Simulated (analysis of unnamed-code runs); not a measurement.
# V_H in MgH₂: formation energy and charge states

An H vacancy (V_H) in MgH₂ (P4₂/mnm), in a supercell of 72 atoms. The energies are PBEsol results of GPAW. Formation energies are given under H-rich conditions. Each straight piece belongs to one charge state, whose charge is the slope; dots mark the transition levels.

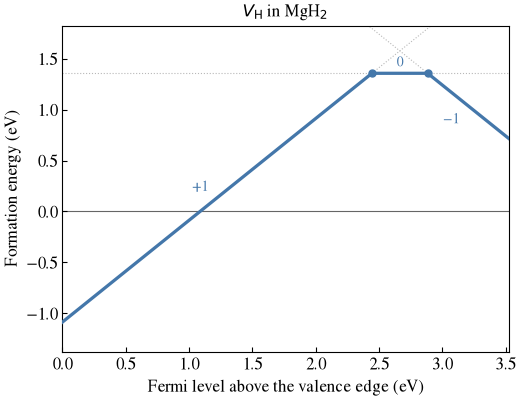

As the Fermi level rises through the gap, the lowest state goes +1 → 0 → −1. The transition levels are ε(+1/0) = 2.44 eV and ε(0/−1) = 2.88 eV, counted from the valence edge. The formation energy is negative below about 1.1 eV; the crystal would take up the defect until the Fermi level leaves that range.

Charge states from +1 to −1 were run. Charged states carry corrections for the periodic images and the potential's zero, of up to 0.18 eV. PBEsol gives a gap of 3.52 eV, probably less than the measured one, and it can misplace deep levels by an eV or more. Compounds other than the host aren't considered in these limits.

Unless a measurement is named, the values are calculated.

Measured cost of this study's runs, whether or not they are used above (Mg24H47, 71 atoms), all on 4 MPI ranks of Arm Neoverse V2, shared host:

| program | run | level | charge | cutoff | wall time |
| --- | --- | --- | --- | --- | --- |
| Quantum ESPRESSO's pw.x and pp.x | relaxation of atoms and post-processing | PBEsol | -1 | 544.2 eV | 8.8 min |
| Quantum ESPRESSO's pw.x and pp.x | relaxation of atoms and post-processing | PBEsol | +1 | 544.2 eV | 12 min |
| Quantum ESPRESSO's pw.x and pp.x | relaxation of atoms and post-processing | PBEsol, spin-polarised | 0 | 544.2 eV | 17 min |
